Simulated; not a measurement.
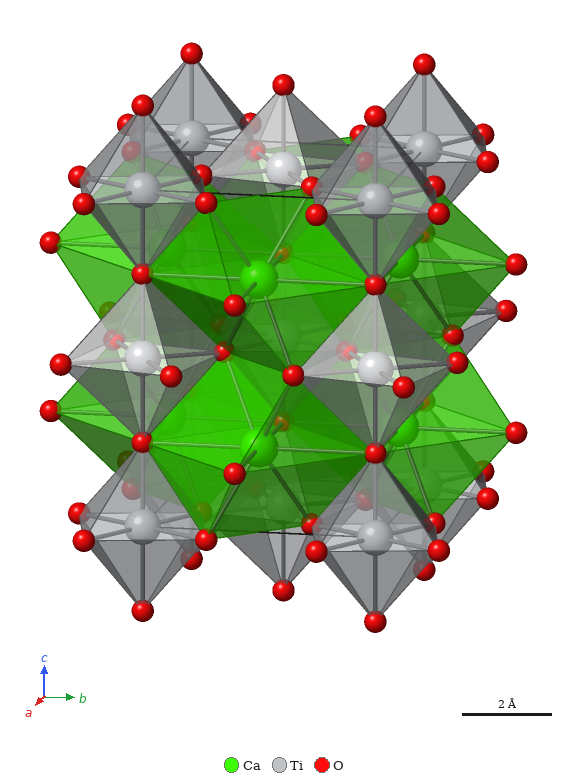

Fig. 1: The input geometry (polyhedral view of the cell of the calculation, seen slightly off an axis; polyhedra are completed across the faces of the cell). An atom can appear more than once, as a periodic image.

## Run report: CaTiO3, single-point calculation

System: CaTiO3 (I4/mcm, 20 atoms in the cell).
Method: DFT PBEsol+U, scalar-relativistic, plane waves, PAW, Ueff = 5 eV on Ti d, no spin polarisation.

The structure derives from a Materials Project entry. It belongs to a series of runs on one base structure; here: the perfect crystal in a cell of 20 atoms.

**The input**
```yaml
crystal:
  lattice:
    - [0.0, -5.3589241465, 0.0]
    - [5.3589241465, 0.0, 0.0]
    - [0.0, 0.0, 7.7868686109]
  atoms:
    - { symbol: Ca, position: [0.0, 0.5, 0.25] }
    - { symbol: Ca, position: [0.5, 0.0, 0.75] }
    - { symbol: Ca, position: [0.5, 0.0, 0.25] }
    - { symbol: Ca, position: [1.0, 0.5, 0.75] }
    - { symbol: Ti, position: [0.5, 0.5, 0.0] }
    - { symbol: Ti, position: [0.0, 0.0, 0.5] }
    - { symbol: Ti, position: [0.5, 0.5, 0.5] }
    - { symbol: Ti, position: [0.0, 0.0, 0.0] }
    - { symbol: O, position: [0.6875568976, 0.8124431024, 0.5] }
    - { symbol: O, position: [0.1875568976, 0.3124431024, 0.0] }
    - { symbol: O, position: [0.6875568976, 0.1875568976, 0.0] }
    - { symbol: O, position: [0.1875568976, 0.6875568976, 0.5] }
    - { symbol: O, position: [0.8124431024, 0.3124431024, 0.5] }
    - { symbol: O, position: [0.3124431024, 0.8124431024, 0.0] }
    - { symbol: O, position: [0.8124431024, 0.6875568976, 0.0] }
    - { symbol: O, position: [0.3124431024, 0.1875568976, 0.5] }
    - { symbol: O, position: [0.5, 0.5, 0.25] }
    - { symbol: O, position: [1.0, 0.0, 0.75] }
    - { symbol: O, position: [0.5, 0.5, 0.75] }
    - { symbol: O, position: [0.0, 0.0, 0.25] }
basis:
  ecutwfc: 420
  xc_grid: 2
kpoints:
  mp_grid: { grid: [2, 2, 2], shift: [0.5, 0.5, 0.5] }
hamiltonian:
  xc: pbesol
  hubbard: { sites: [{ species: Ti, l: d, u_eff: 5.0 }] }
scf:
  occupations: { method: gaussian, width: 0.02 }
output:
  forces: true
  stress: true
  eigenvalues: true
  write_density: true
  write_potential: true
  elf: true
  volumetric_format: npy
```

Machine: 8 threads of Arm Neoverse V2, 112 GiB of memory available, shared host.

Launched with:
```bash
dft run input.yaml --threads 8 --pin off --max-ram 16384MiB --backend cpu --events-out ev --progress --plain --runs-dir out
```

**Log**
```
Ca: projections on atomic orbitals take those of the free atom [Ne] 3s2 3p6 4s2, of charge +0.00 (hamiltonian.pseudopotentials.projection_atoms); the dataset's partial waves leave at most 2.9e-7 of an orbital's norm unspanned inside its sphere
Ti: projections on atomic orbitals take those of the free atom [Ne] 3s2 3p6 3d2 4s2, of charge +0.00 (hamiltonian.pseudopotentials.projection_atoms); the dataset's partial waves leave at most 4.1e-7 of an orbital's norm unspanned inside its sphere
O: projections on atomic orbitals take those of the free atom [He] 2s2 2p4, of charge +0.00 (hamiltonian.pseudopotentials.projection_atoms); the dataset's partial waves leave at most 1.9e-8 of an orbital's norm unspanned inside its sphere
Engine: dft, aarch64-unknown-linux-gnu
Pseudopotentials: kind: paw
Pseudopotential: Ca, paw, valence charge 10, recommended cutoff 420 eV (normal), Ca.paw
Pseudopotential: Ti, paw, valence charge 12, recommended cutoff 420 eV (normal), Ti.paw
Pseudopotential: O, paw, valence charge 6, recommended cutoff 420 eV (normal), O.paw
Functional definition: PBEsol
  exchange = pbesol_x
  correlation = pbesol_c
Crystal: 20 atoms, lattice volume = 223.624 Å³
Basis set: ecut = 420 eV, 4315 PW (Γ), exchange–correlation on 72×72×108 points (8 copies of the dense FFT grid, shifted against one another)
Bands: 100, of which v1, the nominal top of the filled ones, is band 80 counted from 1 (79 counted from 0)
Symmetry: 32 space group operations
Space group: I4/mcm (ITA 140), of the structure as read, at distance tolerance 6.1e-5 Å
k-points: 1 of 8
Non-local potential: Ca, projectors of the file, l = 0: 3, l = 1: 2, l = 2: 2
Non-local potential: Ti, projectors of the file, l = 0: 3, l = 1: 2, l = 2: 3, l = 3: 1
Non-local potential: O, projectors of the file, l = 0: 2, l = 1: 2, l = 2: 1
PAW form: soft (Blöchl's): semilocal exchange-correlation on the pseudo side does not see the compensation charge
PAW frozen core: Ca, regenerated for the run's functional, and the local potential with it (the file was generated under x = pbe(κ = 0.804, μ = 0.2195149727645171), c = pbe(β = 0.06672455060314922))
PAW frozen core: Ti, regenerated for the run's functional, and the local potential with it (the file was generated under x = pbe(κ = 0.804, μ = 0.2195149727645171), c = pbe(β = 0.06672455060314922))
PAW frozen core: O, regenerated for the run's functional, and the local potential with it (the file was generated under x = pbe(κ = 0.804, μ = 0.2195149727645171), c = pbe(β = 0.06672455060314922))
PAW one-centre angular grid: Ca, 110 points (default); XC on 64 Gauss nodes
PAW one-centre angular grid: Ti, 590 points (default); XC on 64 Gauss nodes
PAW one-centre angular grid: O, 110 points (default); XC on 64 Gauss nodes
Initial density: superposition of atomic densities (chi_scale 0.1, normalization cell, long waves of neutral atoms under a Hubbard term (reshape's long-wave potential 0.00 eV rms, cloud 2.42 Å wide))
Initial wavefunctions: pseudopotential atomic-orbital guess
Functional: x = pbesol(κ = 0.804, μ = 0.12345679012345678), c = pbesol(β = 0.046)
SCF iter   1: F=—  HF=-23820.934042 eV  |F-HF|=—  |Δ(HF+E_count)|=         —  Δρ=7.18e-2  dr2=1.45e1  ethr=3.10e-3  ⟨swp⟩=10.0  Hψ=539  notcnv=0
preconditioner: auto → Resta (q_TF=auto, 2.580 Å⁻¹)  ε∞=4.7  [insulator: Δε(μ)=4.307 eV  Ē_g=14.053 eV  σ=0.020 eV  W_gap=1.00  n_scr=58 (ndim 8)  ℏωp=27.2 eV  f_vac=0.000  D(μ)=0.00/eV (n_scr^D=0)  ε∞_Penn≈4.7]
SCF iter   2: F=—  HF=-23817.672242 eV  |F-HF|=—  |Δ(HF+E_count)|=    3.26e0  Δρ=3.47e-2  dr2=2.28e0  ethr=3.10e-3  ⟨swp⟩=5.0  Hψ=205  notcnv=0  defer=14
SCF iter   3: F=—  HF=-23817.411060 eV  |F-HF|=—  |Δ(HF+E_count)|=   2.61e-1  Δρ=1.44e-2  dr2=4.44e-1  ethr=1.42e-3  ⟨swp⟩=3.0  Hψ=173  notcnv=0  defer=14
SCF iter   4: F=—  HF=-23817.420974 eV  |F-HF|=—  |Δ(HF+E_count)|=   9.91e-3  Δρ=7.50e-3  dr2=9.72e-2  ethr=2.78e-4  ⟨swp⟩=3.0  Hψ=173  notcnv=0  defer=14
SCF iter   5: F=—  HF=-23817.420516 eV  |F-HF|=—  |Δ(HF+E_count)|=   4.58e-4  Δρ=1.73e-3  dr2=5.69e-3  ethr=6.08e-5  ⟨swp⟩=3.0  Hψ=158  notcnv=0  defer=15
SCF iter   6: F=—  HF=-23817.422087 eV  |F-HF|=—  |Δ(HF+E_count)|=   1.57e-3  Δρ=8.19e-4  dr2=1.24e-3  ethr=3.56e-6  ⟨swp⟩=2.0  Hψ=138  notcnv=0  defer=15
SCF iter   7: F=—  HF=-23817.422000 eV  |F-HF|=—  |Δ(HF+E_count)|=   8.67e-5  Δρ=2.23e-4  dr2=9.24e-5  ethr=7.77e-7  ⟨swp⟩=2.0  Hψ=133  notcnv=0  defer=15
SCF iter   8: F=—  HF=-23817.422345 eV  |F-HF|=—  |Δ(HF+E_count)|=   3.45e-4  Δρ=5.24e-5  dr2=5.89e-6  ethr=5.77e-8  ⟨swp⟩=2.0  Hψ=121  notcnv=0  defer=15
SCF iter   9: F=—  HF=-23817.422348 eV  |F-HF|=—  |Δ(HF+E_count)|=   3.61e-6  Δρ=1.22e-5  dr2=4.45e-7  ethr=3.68e-9  ⟨swp⟩=2.0  Hψ=120  notcnv=0  defer=15
SCF iter  10: F=-23817.422348 eV  HF=-23817.422348 eV  |F-HF|=1.86e-10  |Δ(HF+E_count)|=   1.29e-7  Δρ=2.30e-6  dr2=1.64e-8  ethr=6.25e-11  ⟨swp⟩=24.0  Hψ=829  notcnv=0
SCF 1 converged in 10 iterations: F = -23817.422348 eV  dr2 = 1.64e-8
  greatest PAW one-centre occupation: 0.999 electrons in one spin orbital (limit 2), on the Ti atom at site 7 (counted from 0), in its partial waves of l = 0
```

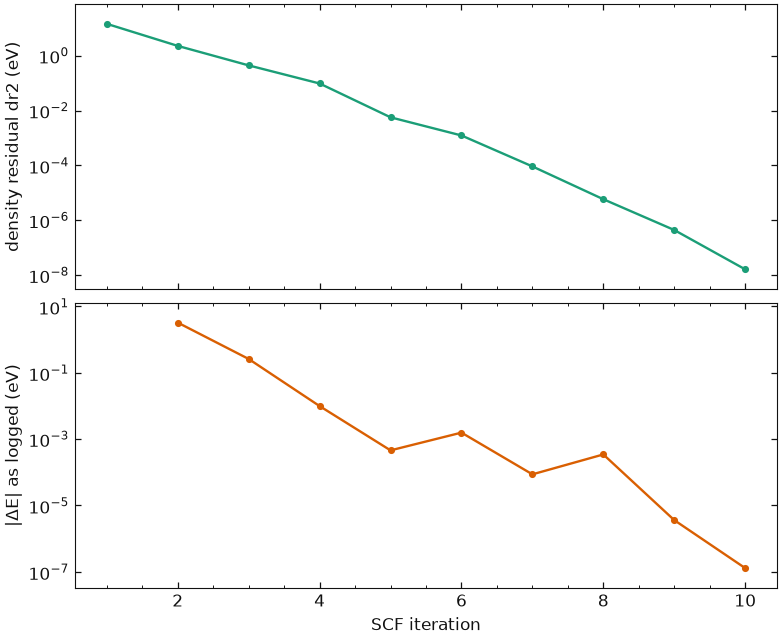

Fig. 2: Convergence of the self-consistent field: density residual dr2 and size of the energy change against the SCF iteration. The residual falls at every step.

```
SCF converged after 10 iterations
Free energy (F): -23817.422348 eV
Harris-Foulkes:  -23817.422348 eV  (|F-HF|=1.86e-10)
Internal energy: -23817.422348 eV  (E = F + TS)
E sigma→0 (E₀):  -23817.422348 eV
Fermi energy:    10.872935 eV
--- Per-component energies (eV) ---
  E_band       = -1079.393575
  E_kinetic    = 4310.177335
  E_local      = -9426.358960  (includes V_loc(G=0)·N_el)
  E_nonlocal   = 843.270851
  E_hartree    = 3418.747696
  E_xc         = -1819.715446
  E_vxc        = -2309.795501  (∫ρ·V_xc dr)
  E_hubbard    = 16.617887  (on-site DFT+U / exact-exchange correction)
  E_vhub       = 11.454627  (the Hubbard potential's part of the band-sum identity)
  E_paw        = -9250.165305  (= ΣΔE_a)
  E_vpaw       = -1345.670157  (= ΣTr[D̂ρ^β])
  E_aug_tail   = 0.030111  (compensation charges beyond the density's cutoff)
  E_ewald      = -11911.482687
  E_core_change = 1.456169  (= ΣΔE_core)
  E_smearing   = -0.000000  (= −TS)
  E_closure    = -0.000000  (closes the sum)
  Σ components = -23817.422348   (vs F -23817.422348, Δ=0.00e0)
--- Forces (eV/Å), atoms counted from 1 ---
  atom   1  Ca     0.00000000    -0.00000000     0.00000000
  atom   2  Ca     0.00000000    -0.00000000     0.00000000
  atom   3  Ca     0.00000000    -0.00000000    -0.00000000
  atom   4  Ca     0.00000000    -0.00000000     0.00000000
  atom   5  Ti     0.00000000    -0.00000000     0.00000000
  atom   6  Ti     0.00000000    -0.00000000     0.00000000
  atom   7  Ti     0.00000000     0.00000000     0.00000000
  atom   8  Ti     0.00000000     0.00000000     0.00000000
  atom   9  O     -0.00557964    -0.00557964    -0.00000000
  atom  10  O     -0.00557964    -0.00557964    -0.00000000
  atom  11  O      0.00557964    -0.00557964    -0.00000000
  atom  12  O      0.00557964    -0.00557964    -0.00000000
  atom  13  O     -0.00557964     0.00557964     0.00000000
  atom  14  O     -0.00557964     0.00557964     0.00000000
  atom  15  O      0.00557964     0.00557964     0.00000000
  atom  16  O      0.00557964     0.00557964     0.00000000
  atom  17  O      0.00000000     0.00000000    -0.00000000
  atom  18  O      0.00000000     0.00000000    -0.00000000
  atom  19  O      0.00000000    -0.00000000     0.00000000
  atom  20  O      0.00000000    -0.00000000     0.00000000
  max |Σ_I F_I| component: 4.77e-18 eV/Å
--- Stress (GPa, compression-positive) ---
       -0.378806       0.000000       0.000000
       -0.000000      -0.378806       0.000000
        0.000000       0.000000       0.181133
  P = ⅓ Tr σ = -0.1922 GPa (-1.922 kbar)
--- Band table (eV) ---
  k-point 0: bands = ["-47.8259", "-47.8246", "-47.8234", "-47.8231", "-28.6446", "-28.6341", "-28.6305", "-28.6236", "-24.2294", "-24.2267", "-24.1885", "-24.1872", "-24.1850", "-24.1818", "-24.1530", "-24.1520", "-24.1506", "-24.1484", "-24.1154", "-24.1134", "-10.1047", "-10.0749", "-10.0140", "-9.9754", "-9.9679", "-9.9204", "-9.8710", "-9.8232", "-9.7994", "-9.7676", "-9.7625", "-9.7307", "-7.4671", "-7.0405", "-6.9679", "-6.7041", "-6.6672", "-6.6212", "-6.5236", "-6.5142", "-6.4740", "-6.4491", "-6.2575", "-6.2554", "5.0208", "5.1455", "5.1738", "5.3874", "5.4628", "5.5882", "5.6094", "5.7936", "5.9488", "6.0891", "6.0951", "6.1028", "6.2757", "6.3262", "6.4628", "6.4968", "6.7656", "6.7852", "7.0497", "7.2541", "7.5575", "7.5774", "7.8685", "7.8829", "7.9763", "8.1479", "8.3632", "8.4154", "8.4715", "8.5682", "8.6484", "8.7166", "8.8649", "8.9044", "8.9308", "9.1906", "12.5553", "13.0876", "13.1102", "13.1509", "13.1900", "13.4925", "13.5951", "13.6002", "13.6537", "13.8114", "13.9029", "14.0752", "14.4938", "14.7868", "14.9710", "15.0387", "15.4854", "15.8962", "16.1168", "16.1498"]
Occupation matrices written to [file]
```

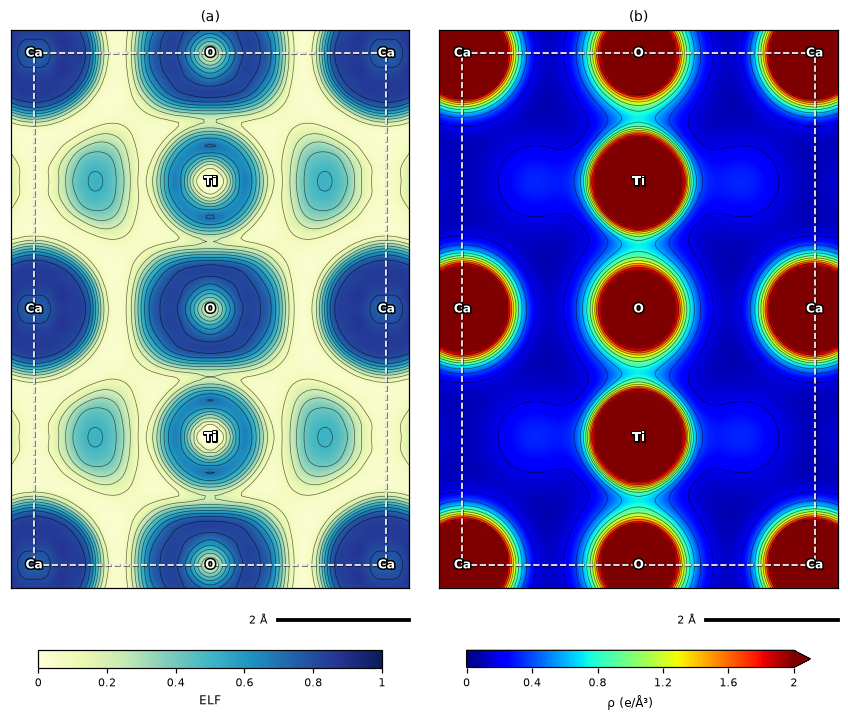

Fig. 3: (a) ELF; (b) valence charge density (pseudo) on the (010) plane of the conventional cell. The section cuts through Ca, Ti and O sites. Ti–O (1.95 Å): ρ is about 0.72 e/Å³ halfway; the ELF is about 0.25 at the midpoint. Ca–O (2.68 Å): ρ is about 0.13 e/Å³ halfway; the ELF is about 0.05 at the midpoint (a contact without a shared pair). Away from the nuclei the density in this plane falls to 0.09 e/Å³ at its lowest. The strong features right at Ca and Ti lie inside the PAW spheres (semicore, d or f shells) and say nothing about bonding. Core electrons are frozen (PAW), so the fields are smoothed inside the atomic spheres.

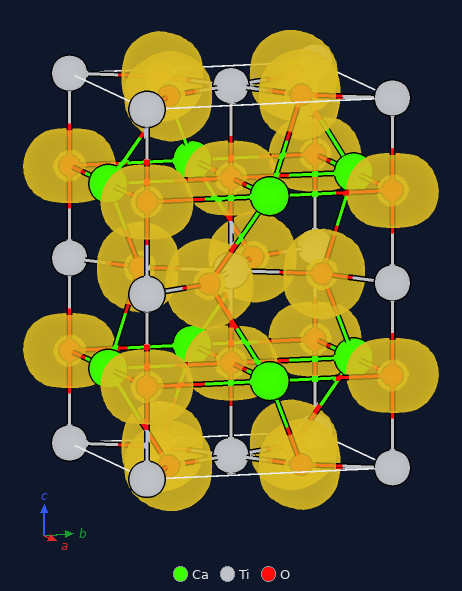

Fig. 4: Isosurface of the ELF at 0.65 (yellow), seen slightly off an axis. Core shells and regions of very low density are left out. Sticks mark near contacts. The outline is the cell set on symmetry axes. Values along the shortest contacts: Ti–O (1.95 Å): the ELF is about 0.25 at the midpoint.

**Results in brief**

```tsv
quantity	value
outcome	converged
space group (tolerance 0.01 Å)	I4/mcm (140)
electrons treated	160
free energy	−23817.4223 eV
Fermi energy	10.873 eV
gap on the k-point mesh	3.36 eV
pressure	−0.19 GPa
largest force (length of the vector)	0.008 eV/Å
wall time	1.8 s (CPU time 6.7 s)
peak memory	0.46 GiB
```
